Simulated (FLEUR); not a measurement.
# Magnetic state of VS2 from several starts, part 4 of 4

Wanted: the moments of VS2 and the energy of each order that was tried.

FLEUR MaX-R8.1; PBEsol; all-electron FLAPW, Dirac cores, scalar-relativistic bands.

So far. Step 6 (Order 5, typed as no spin polarisation): It lies 13.3 meV a seeded atom over the first start. Step 7 (Another try): A spiral needs l_noco beside l_ss.

### Step 9. Spin–orbit coupling, moments along [001]

Level of this step: PBEsol; all-electron FLAPW, Dirac cores, scalar-relativistic bands with spin-orbit coupling (FLEUR).

Spin–orbit coupling ties the spins to the lattice and lets orbital moments form.

A new self-consistent run of the start antiferro q=(0,0,1/2) +-, with the moments along z. The k list default-1 (kpts.xml, not shown) is a Γ-centred 8×8×2 mesh.

inp.xml

```
<?xml version="1.0" encoding="UTF-8" standalone="no"?>
<fleurInput fleurInputVersion="0.39">
   <comment>
      VS2
   </comment>
   <calculationSetup>
      <cutoffs Kmax="4.36" Gmax="13.1" GmaxXC="13.1" numbands="170"/>
      <scfLoop itmax="90" minDistance="0.00002" maxIterBroyd="15" imix="Anderson" alpha="0.05" precondParam="0.0" spinf="2.0" sdNocoIR="T"/>
      <coreElectrons ctail="T" frcor="F" kcrel="0" coretail_lmax="0"/>
      <xcFunctional name="PBEs" relativisticCorrections="F"/>
      <magnetism jspins="2"/>
      <soc l_soc="T" theta="0.0" phi="0.0" spav="F"/>
      <expertModes spex="0" secvar="F"/>
      <geometryOptimization l_f="F" forcealpha="1.0" forcemix="BFGS" epsdisp="0.00001" epsforce="0.00001"/>
      <ldaU l_linMix="F" mixParam="0.05" spinf="1.0"/>
   </calculationSetup>
   <cell>
      <bzIntegration valenceElectrons="50.0" mode="hist" fermiSmearingEnergy="0.00183747">
         <kPointListSelection listName="default-1"/>
         <xi:include xmlns:xi="http://www.w3.org/2001/XInclude" href="kpts.xml"> </xi:include>
      </bzIntegration>
      <xi:include xmlns:xi="http://www.w3.org/2001/XInclude" href="sym.xml"> </xi:include>
      <bulkLattice scale="1.0">
         <bravaisMatrix>
            <row-1>    6.1787717991218489     0.0000000000377945     0.0000000000000000</row-1>
            <row-2>   -3.0893858995892707     5.3509733421994046     0.0000000000000000</row-2>
            <row-3>    0.0000000000000000     0.0000000000000000    22.4237614457915235</row-3>
         </bravaisMatrix>
      </bulkLattice>
   </cell>
   <atomSpecies>
      <species name="Vanadium (2.001" element="V" atomicNumber="23">
         <mtSphere radius="2.63" gridPoints="869" logIncrement="0.014"/>
         <atomicCutoffs lmax="10" lnonsphr="8"/>
         <electronConfig flipSpins="F">
            <coreConfig>(1s1/2) (2s1/2) (2p1/2) (2p3/2)</coreConfig>
            <valenceConfig>(3s1/2) (3p1/2) (3p3/2) (4s1/2) (3d3/2) (3d5/2)</valenceConfig>
            <stateOccupation state="(3d3/2)" spinUp="0.7005" spinDown="0.4995"/>
            <stateOccupation state="(3d5/2)" spinUp="1.8" spinDown="0.0"/>
         </electronConfig>
         <energyParameters s="4" p="4" d="3" f="4"/>
         <lo type="SCLO" l="0" n="3" eDeriv="0"/>
         <lo type="SCLO" l="1" n="3" eDeriv="0"/>
      </species>
      <species name="Vanadium (-2.001" element="V" atomicNumber="23">
         <mtSphere radius="2.63" gridPoints="869" logIncrement="0.014"/>
         <atomicCutoffs lmax="10" lnonsphr="8"/>
         <electronConfig flipSpins="F">
            <coreConfig>(1s1/2) (2s1/2) (2p1/2) (2p3/2)</coreConfig>
            <valenceConfig>(3s1/2) (3p1/2) (3p3/2) (4s1/2) (3d3/2) (3d5/2)</valenceConfig>
            <stateOccupation state="(3d3/2)" spinUp="0.4995" spinDown="0.7005"/>
            <stateOccupation state="(3d5/2)" spinUp="0.0" spinDown="1.8"/>
         </electronConfig>
         <energyParameters s="4" p="4" d="3" f="4"/>
         <lo type="SCLO" l="0" n="3" eDeriv="0"/>
         <lo type="SCLO" l="1" n="3" eDeriv="0"/>
      </species>
      <species name="Sulfur (S)" element="S" atomicNumber="16">
         <mtSphere radius="1.72" gridPoints="569" logIncrement="0.02"/>
         <atomicCutoffs lmax="6" lnonsphr="4"/>
         <electronConfig flipSpins="F">
            <coreConfig>(1s1/2) (2s1/2) (2p1/2) (2p3/2)</coreConfig>
            <valenceConfig>(3s1/2) (3p1/2) (3p3/2)</valenceConfig>
            <stateOccupation state="(3p1/2)" spinUp="0.666667" spinDown="0.666667"/>
            <stateOccupation state="(3p3/2)" spinUp="1.333333" spinDown="1.333333"/>
         </electronConfig>
         <energyParameters s="3" p="3" d="3" f="4"/>
      </species>
   </atomSpecies>
   <atomGroups>
      <atomGroup species="Vanadium (2.001">
         <relPos label="                   1">.0000000000 .0000000000 .0000000000</relPos>
         <force calculate="T" relaxXYZ="TTT"/>
      </atomGroup>
      <atomGroup species="Vanadium (-2.001">
         <relPos label="                   2">.0000000000 .0000000000 1.000/2.000</relPos>
         <force calculate="T" relaxXYZ="TTT"/>
      </atomGroup>
      <atomGroup species="Sulfur (S)">
         <relPos label="                   3">-1.000/3.000 1.000/3.000 .3803116650</relPos>
         <relPos label="                   6">1.000/3.000 -1.000/3.000 -.3803116650</relPos>
         <force calculate="T" relaxXYZ="TTT"/>
      </atomGroup>
      <atomGroup species="Sulfur (S)">
         <relPos label="                   4">-1.000/3.000 1.000/3.000 -.1196883350</relPos>
         <relPos label="                   5">1.000/3.000 -1.000/3.000 .1196883350</relPos>
         <force calculate="T" relaxXYZ="TTT"/>
      </atomGroup>
   </atomGroups>
   <output dos="F" band="F" slice="F">
      <bandDOS minEnergy="-.5*Htr" maxEnergy="0.5*Htr" sigma="0.015" storeEVData="T"/>
      <plotting iplot="0" polar="F">
         <plot TwoD="T" vec1="  1.0  0.0  0.0" vec2="  0.0  1.0  0.0" vec3="  0.0  0.0  1.0" zero="  0.0  0.0  0.0" file="plot"/>
      </plotting>
      <moessbauerParams electricFieldGradient="F" isomerShift="F" coreHyperfine="F" valenceHyperfine="F"/>
   </output>
</fleurInput>
```

crystal.txt

```
VS2
&input film=F cartesian=F /
3.26966522751  0.00000000002  0.00000000000
-1.63483261377  2.83161314888  0.00000000000
0.00000000000  0.00000000000  11.86614354000
1.8897261246
1.0 1.0 1.0

6
23 0.00000000000  0.00000000000  0.00000000000 : 2.001
23 0.00000000000  0.00000000000  0.50000000000 : -2.001
16 0.66666666667  0.33333333333  0.38031166500
16 0.66666666667  0.33333333333  0.88031166500
16 0.33333333333  0.66666666667  0.11968833500
16 0.33333333333  0.66666666667  0.61968833500

&soc 0.0000000 0.0000000 /
&kpt div1=8 div2=8 div3=2 gamma=T /
```

The run is started by

```
$ OMP_NUM_THREADS=1 inpgen -f crystal.txt > inpgen.log  # inp.xml is then edited as shown
$ OMP_NUM_THREADS=1 mpirun -n 4 fleur_MPI > fleur.log
```

What it wrote:

```text
[banner, memory and clock lines left out]
Welcome to FLEUR        (www.flapw.de)
      MaX-Release 8.1          (www.max-centre.eu)

 ========== k-point set info ==========
 Selected k-point list: default-1
 k-point list type: mesh
 8 x 8 x 2
 Number of k points: 24

 [... set-up left out ...]
 Iteration:     1   Distance:      12.05328978 me/bohr^3
 Iteration:     2   Distance:      10.08576272 me/bohr^3
 Iteration:     3   Distance:       6.18612861 me/bohr^3
 Iteration:     4   Distance:       8.47073665 me/bohr^3
 Iteration:     5   Distance:       4.20905377 me/bohr^3
 Iteration:     6   Distance:       4.35403862 me/bohr^3
 Iteration:     7   Distance:       3.41446065 me/bohr^3
 Iteration:     8   Distance:       1.38650818 me/bohr^3
 Iteration:     9   Distance:       0.95426019 me/bohr^3
 Iteration:    10   Distance:       1.32823979 me/bohr^3
[... 14 iterations left out ...]
 Iteration:    25   Distance:       0.00226415 me/bohr^3
 Iteration:    26   Distance:       0.00092286 me/bohr^3
 Iteration:    27   Distance:       0.00046422 me/bohr^3
 Iteration:    28   Distance:       0.00016524 me/bohr^3
 Iteration:    29   Distance:       0.00006404 me/bohr^3
 Iteration:    30   Distance:       0.00005811 me/bohr^3
 Iteration:    31   Distance:       0.00005313 me/bohr^3
 Iteration:    32   Distance:       0.00004949 me/bohr^3
 Iteration:    33   Distance:       0.00002773 me/bohr^3
 Iteration:    34   Distance:       0.00001522 me/bohr^3

 ********************************************************************
 Run finished successfully
 Stop message:
   all done
 ********************************************************************

--- out.xml (last complete iteration) ---
<iteration numberForCurrentRun="   34" overallNumber="   34">
         [... left out ...]
         <bandgap value="0.0228586416" units="eV"/>
         <sumValenceSingleParticleEnergies value="-21.3205225494" units="Htr"/>
         <FermiEnergy value="0.2375389051" units="Htr"/>
         [... left out ...]
         <magneticMomentsInMTSpheres units="muBohr">
            <globalMagMoment atomType="1" vec="0.00000   0.00000   0.58100"/>
            <globalMagMoment atomType="2" vec="0.00000   0.00000  -0.58100"/>
            <globalMagMoment atomType="3" vec="0.00000   0.00000   0.01664"/>
            <globalMagMoment atomType="4" vec="0.00000   0.00000  -0.01664"/>
         </magneticMomentsInMTSpheres>
         <orbitalMomentsInMTSpheres units="muBohr">
            <globalMagMoment atomType="1" vec="0.00000   0.00000  -0.00691"/>
            <globalMagMoment atomType="2" vec="0.00000   0.00000   0.00691"/>
            <globalMagMoment atomType="3" vec="0.00000   0.00000  -0.00005"/>
            <globalMagMoment atomType="4" vec="0.00000   0.00000   0.00005"/>
         </orbitalMomentsInMTSpheres>
         [... left out ...]
         <totalEnergy value="    -3491.1178875836" units="Htr">
            <sumOfEigenvalues value="    -1998.2140831736">
               <coreElectrons value="-1976.8935606242"/>
               <valenceElectrons value="-21.3205225494"/>
            </sumOfEigenvalues>
         [... left out ...]
            <freeEnergy value="-3491.1186079038"/>
            <extrapolationTo0K value="-3491.1182477437"/>
         </totalEnergy>
         <densityConvergence units="me/bohr^3">
            <chargeDensity spin="1" distance="0.0000101735"/>
            <chargeDensity spin="2" distance="0.0000074374"/>
            <overallChargeDensity distance="0.0000152198"/>
            <spinDensity distance="0.0000092730"/>
         </densityConvergence>
      </iteration>
```

Elapsed: 7.6 min, on 4 MPI ranks of Arm Neoverse V1, shared host; peak memory 0.8 GiB.

Spin moment in the muffin-tin sphere by atom:

| atom | spin moment in the muffin-tin sphere (μB) |
| --- | --- |
| V1 | 0.581 |
| V2 | -0.581 |
| S3 | 0.017 |
| S4 | -0.017 |
| S5 | -0.017 |
| S6 | 0.017 |

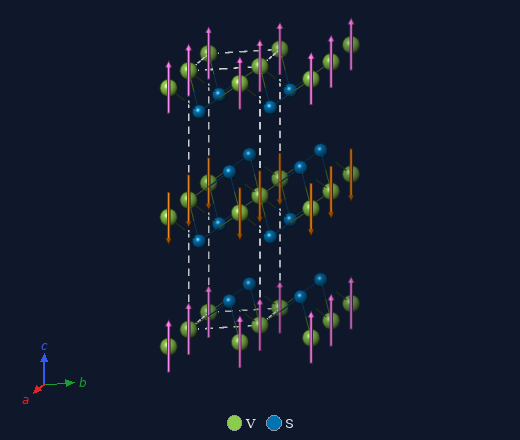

Spin moment in the muffin-tin sphere as arrows, the longest 0.581 μB. Up and down stand for the sign. Arrows give size and sign along the axis of quantisation, drawn up and down the page. The two directions have two colours. Bonds to atoms that aren't drawn are left out. 2×2×1 cells are drawn. Some periodic images of atoms are drawn too.

Read from the output:

```
free energy                                                       : -94998.1769 eV
program's band gap on this mesh (in a metal only a level spacing) : 0.02286 eV
magnetization                                                     : 0 μB
final state                                                       : antiferromagnetic
orbital moment along the spin                                     : -0.00691 μB
```

Orbital moment in the sphere, along the spin axis by atom:

| atom | orbital moment in the sphere, along the spin axis (μB) |
| --- | --- |
| V1 | -0.0069 |
| V2 | 0.0069 |
| S3 | -0.0001 |
| S4 | 0.0001 |
| S5 | 0.0001 |
| S6 | -0.0001 |

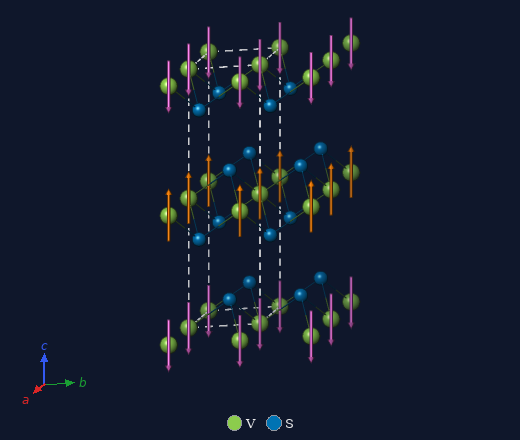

Orbital moment in the sphere, along the spin axis as arrows, the longest 0.00691 μB. Up and down stand for the sign. Arrows give size and sign along the axis of quantisation, drawn up and down the page. The two directions have two colours. Bonds to atoms that aren't drawn are left out. 2×2×1 cells are drawn. Some periodic images of atoms are drawn too.

### Step 10. Results

```json
{"lowest state found": "antiferromagnetic (typed antiferro q=(0,0,1/2) +-)", "largest site spin moment": "0.580 μB", "next finished state": "ferromagnetic, 3.47 meV a seeded atom higher", "energy gained by spin polarisation": "16.8 meV a seeded atom", "orbital moment on the atom of largest spin, along its spin (spin–orbit run)": "-0.00691 μB"}
```

The lowest state found is antiferromagnetic, reached from the start antiferro q=(0,0,1/2) +-, with moments up to 0.580 μB. The next finished state costs 3.5 meV a seeded atom. Spin polarisation gains little, as in a weak itinerant magnet. 2 starts gave no converged result and are missing from the ranking; where cut off, the energy had nearly settled 17 meV a seeded atom or more over the lowest. On the atom of largest spin the orbital moment is almost quenched. Only 5 starts were tried; other patterns of signs, canted and longer-period orders were not.

[Logs and program files are shortened in this print: banners, set-up blocks, solver, clock and traceback lines can be left out without a mark of their own.]

[Logs are printed without paths, hosts, clocks, repeated set-up lines and the standing remarks that a program may print on its own settings, such as how far it seeks lower states.]

[Hosts, paths, dates, database ids (printed as entryN), source tags and the programs' standing remarks are cut or masked in the printed files.]

[Where a cell is said to come from a database of computed structures, the database is the Materials Project.]
